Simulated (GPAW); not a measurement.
# Ba2HN: what the settings do to the optical spectrum, part 2 of 2

Settings are changed, step by step, from a base run on Ba2HN.

GPAW 26.7.0; DFT, LDA, plane-wave PAW (GPAW data sets), scalar-relativistic, RPA, optical limit.

So far. Step 6 (Broadening, 0.02 eV): ε∞ along x hardly moves (7.164 to 7.170), at about the same cost with the bands' step included (this step alone took 3.3 min, against 3.3 min). The two runs hold different numbers of directions, so their times don't compare closely. Step 8 (Long-range kernel, α = 0.1 with scissors of 0.5 eV): ε∞ along x goes from 7.16 to 6.68, at about the same cost with the bands' step included (this step alone took 3.5 min, against 3.3 min).

## (9) Coarser mesh, 4×4×4

A change of the response mesh tests the sum over the zone.

This step: DFT, LDA, plane-wave PAW (GPAW data sets), scalar-relativistic, bands at fixed density (GPAW 26.7.0).

Input file nscf.py:

```python
from ase.dft.bandgap import bandgap
from gpaw import GPAW, FermiDirac

calc = GPAW('gs.gpw').fixed_density(kpts={'size': (4, 4, 4), 'gamma': True}, nbands=65, convergence={'bands': 59},
                                    occupations=FermiDirac(0.001), txt='nscf.txt')
print('gap (eV)', bandgap(calc, output=None)[0])
print('direct gap (eV)', bandgap(calc, direct=True, output=None)[0])
print('top band over the Fermi level (eV)', min(calc.get_eigenvalues(kpt=k)[58] for k in range(len(calc.get_ibz_k_points()))) - calc.get_fermi_level())
calc.write('full.gpw', mode='all')
```

Launch:

```
> OMP_NUM_THREADS=1 python nscf.py
```

Numbers of over 12 decimals in the logs are rounded to 6 here.

The program printed:

```text
Diagonalizing LCAO Hamiltonian
Converting LCAO to pw mode
convergence criteria:
- Maximum integral of absolute [eigenst]ate change: 4e-08 eV^2 / valence electron
maximum number of iterations: 150

SCF iterations
|iter     |      energy | eigst |  dens |
|iter:   1||             | +3.76 |       |
|iter:   2||             | +2.52 |       |
|iter:   3||             | +1.45 |       |
[...]
|iter:  12||             | -6.83 |       |
|iter:  13||             | -7.21 |       |
|iter:  14||             | -7.50c|       |
SCF steps: 14
  __  _  _
 | _ |_)|_||  |
 |__||  | ||/\| - 26.7.0

Versions:
  Python: 3.12.14
  ASE:    3.29.0
  Numpy:  2.5.5
  Scipy:  1.18.1
  Libxc:  7.0.0

Input parameters:
  mode=PW(ecut=500.0),
  convergence={'bands': 59},
  gpts=array([40, 40, 40]),
  kpts=MonkhorstPack(size=(4, 4, 4), gamma=True),
  maxiter=150,
  nbands=65,
  occupations=Occupations(name='fermi-dirac', width=0.001, fixmagmom=False),
  parallel={},
  xc=XC(name='LDA')

--- standard output ---
gap (eV) 0.921930
direct gap (eV) 1.276211
top band over the Fermi level (eV) 27.483426
```

Wall time 2 min (1 thread of Arm Neoverse V1, shared host); peak memory 0.29 GiB.

Read-outs, printed or worked out from the files:

* gap on the k-mesh: 0.9219 eV
* direct gap on the mesh: 1.276 eV

Against step 3 (now k-mesh 4×4×4), the gap on the k-mesh goes from 0.96 to 0.92 eV.

## (10) Dielectric function on the coarser mesh, 4×4×4

The spectrum is a sum over the zone, so the mesh is the first thing to converge.

This step: DFT, LDA, plane-wave PAW (GPAW data sets), scalar-relativistic, RPA, optical limit (GPAW 26.7.0).

Input file df.py:

```python
from gpaw.response.df import DielectricFunction

df = DielectricFunction('full.gpw', frequencies={'type': 'nonlinear', 'domega0': 0.03, 'omega2': 8},
                        ecut=30,
                        eta=0.1,
                        nbands=59,
                        txt='df.txt')
for direction in ['x']:
    df.get_dielectric_function(xc='RPA', direction=direction, filename=f'df_{direction}.csv')
```

Launch:

```
> OMP_NUM_THREADS=1 python df.py
```

The program printed:

```text
Using integrator: PointIntegrator
NonLinearFrequencyDescriptor(from 0.000 to 57.539 eV, 483 points)
Nonperiodic BCs:  [False False False]
Using integrator: PointIntegrator
NonLinearFrequencyDescriptor(from 0.000 to 57.539 eV, 483 points)
Nonperiodic BCs:  [False False False]

Calculating chi0 body with:
    Ground state adapter containing:
    Number of spins: 1
    Number of kpoints: 64
    Number of irreducible kpoints: 13
    Number of completely occupied states: 13
    Number of partially occupied states: 13

    Linear response parametrization:
    q_c: [0.0, 0.0, 0.0]
[...]
Calculating chi0 optical extensions with:
    Ground state adapter containing:
    Number of spins: 1
    Number of kpoints: 64
    Number of irreducible kpoints: 13
    Number of completely occupied states: 13
    Number of partially occupied states: 13

    Linear response parametrization:
    Number of frequency points: 483
    Planewave cutoff: 30.0
    Number of bands: 59
    Number of planewaves: 37
    Broadening (eta): 0.1
Integrating chi0 head and wings.

Symmetries of q_c:
    Direct symmetries (Uq -> q): 12
    Indirect symmetries (TUq -> q): 0
In total 12 allowed symmetries.

13 groups of equivalent kpoints. 79.6875% reduction.

Integral kind: spectral function wings
```

It took 24 s on 1 thread; peak memory 0.38 GiB.

Read-outs, printed or worked out from the files:

```
electronic dielectric constant ε∞ along x : 7.636
```

The sum runs over mesh points 0.46 Å⁻¹ apart with no interpolation, so peaks are partly noise of the mesh; over so small a direct gap single mesh points weigh heavily, so ε∞, n and their changes from run to run can be far off.

The Im ε has structure finer than the step of the table below, so its rows give means over 1 eV, whole bins alone (the curve runs from 0 to 26.6 eV). Peaks (eV: height): base run 3.0: 7.11, 3.5: 6.02, 4.8: 6.03, 13.7: 1.54; dielectric function on the coarser mesh, 4×4×4 2.3: 9.73, 2.9: 11.0, 3.9: 6.63, 4.7: 7.13, 5.4: 6.74.

The runs together. The Im ε by photon energy; means over each step:

```csv
photon energy (eV),base run,"dielectric function on the coarser mesh, 4×4×4"
1,0.472,0.684
2,4.27,5.43
3,6.16,6.52
4,5.03,4.45
5,5.16,5.47
6,3.99,4.11
7,2.97,2.59
8,2.70,2.65
9,1.68,1.83
10,1.07,1.20
11,0.802,0.793
12,0.704,0.733
13,0.868,0.861
14,1.40,1.30
15,1.22,1.16
16,1.25,1.20
17,1.13,1.31
18,1.04,1.14
19,1.04,0.994
20,1.05,1.02
21,1.14,0.998
22,1.36,1.35
23,0.908,1.07
24,0.643,0.628
25,0.529,0.524
26,0.468,0.451
```

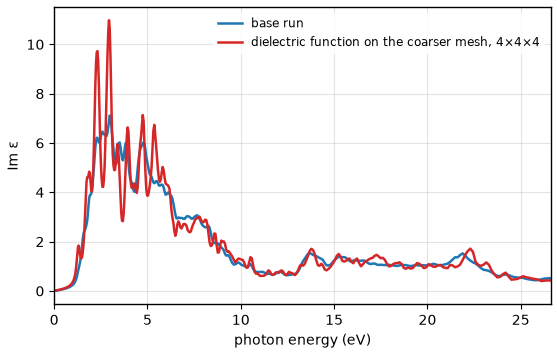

Im ε against photon energy.

ε∞ along x goes from 7.16 to 7.64, in 11 % of the base run's time with the bands' step included (this step alone took 24 s, against 3.3 min). The two runs hold different numbers of directions, so their times don't compare closely.

## (11) Cost and result

Missteps, static runs and runs along another axis are left out of this table.

Times include the step that made the bands; memory is that of the last step alone.

Times are for 1 thread of Arm Neoverse V1, shared host. Results by setting:

```csv
no.,run,electronic dielectric constant ε∞ along x,time,memory (GiB)
1,"dielectric function, RPA",7.164,23 min,0.4
2,fewer bands,7.084,21 min,0.38
3,"broadening, 0.02 eV",7.170,23 min,0.4
4,"long-range kernel, α = 0.1 with scissors of 0.5 eV",6.677,23 min,0.41
5,"dielectric function on the coarser mesh, 4×4×4",7.636,2.5 min,0.38
```

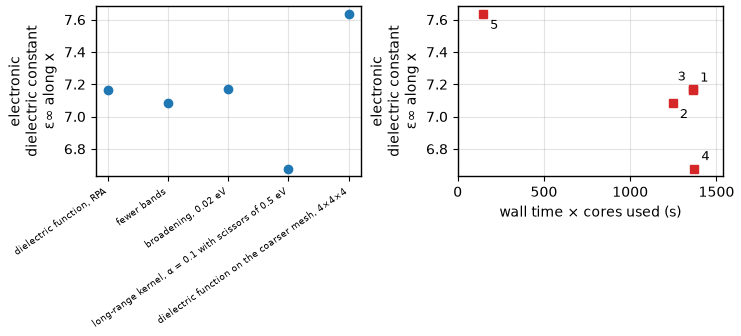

The series as plots; the last panel sets the first result against cost, with the runs numbered as in the table.

## (12) What came out

- electronic dielectric constant ε∞, mean over x, y and z (by symmetry where fewer were run) (RPA): 6.93

**Reading.** ε∞, missteps apart, moves most in “long-range kernel, α = 0.1 with scissors of 0.5 eV, E ∥ x” (-7 %), “dielectric function on the coarser mesh, 4×4×4, E ∥ x” (+7 %) and “fewer bands, E ∥ x” (-1 %). It changes by under 1 % in “broadening, 0.02 eV, E ∥ x”. On the mesh the gap is 0.96 eV and the least direct gap 1.27 eV, so on this mesh the band edges lie at different points. Across the runs of step 11 the electronic dielectric constant ε∞ along x runs from 6.68 (long-range kernel, α = 0.1 with scissors of 0.5 eV) to 7.64 (dielectric function on the coarser mesh, 4×4×4), while the wall time spans a factor of 9.3. In the base spectrum excitons and phonon-assisted transitions are missing; LDA gaps are as a rule too small, which pulls the onset down and ε∞ up. Long-range and bootstrap kernels model the attraction of electron and hole only roughly. Spin-orbit coupling is left out although heavy atoms are present. The curves end at 27 eV, about where the summed bands run out. In the base run the sum runs over mesh points 0.18 Å⁻¹ apart with no interpolation, so peaks are partly noise of the mesh; over so small a direct gap single mesh points weigh heavily, so ε∞, n and their changes from run to run can be far off.

[Machine, clock and banner lines and Python warnings are left out of the logs.]

[Logs are printed without paths, hosts, clocks, repeated set-up lines and the standing remarks that a program may print on its own settings, such as how far it seeks lower states.]

[Hosts, paths, dates, database ids (printed as entryN), source tags and the programs' standing remarks are cut or masked in the printed files.]
